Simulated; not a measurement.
# LuBi₂ClO₄: zone-centre modes as displacements

LuBi₂ClO₄ in the tetragonal space group P4/mmm. Drawn are two of the zone-centre modes. The arrows give direction and relative size of each atom's displacement. Modes computed with PBEsol by linear response (a plane-wave cutoff of 420 eV and 8 × 8 × 4 k-points), at the computed lattice constants.

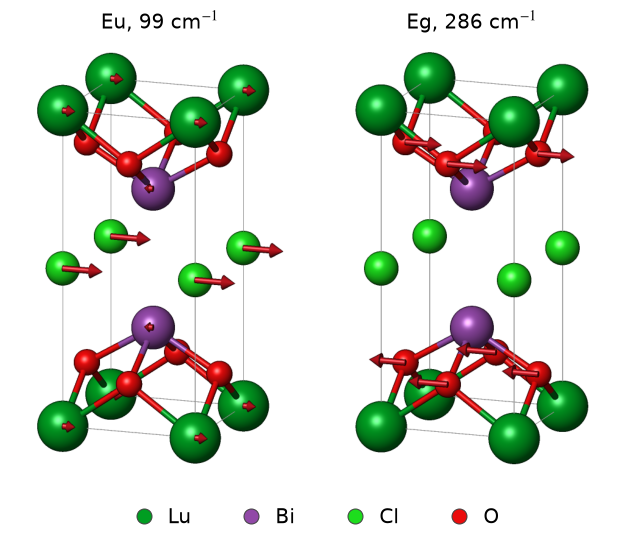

- The Eu mode at 99 cm⁻¹ is twofold, so the motion can also point elsewhere; in it Cl has 47 % of the kinetic energy. It absorbs infrared light.
- The Eg mode at 286 cm⁻¹ is twofold, so the motion can also point elsewhere; in it O has 96 % of the kinetic energy. It is seen in Raman scattering.
- The electric field that a polar vibration sets up near the zone centre splits off a longitudinal mode at a higher frequency, which isn't drawn here.

The run (DFPT phonons and Raman tensors, PBEsol, LuBi2ClO4, 8 atoms, k-mesh 8×8×4, cutoff 420 eV) took 20 s on 1 × NVIDIA GB200 with 16 threads of Arm Neoverse V2, shared host.
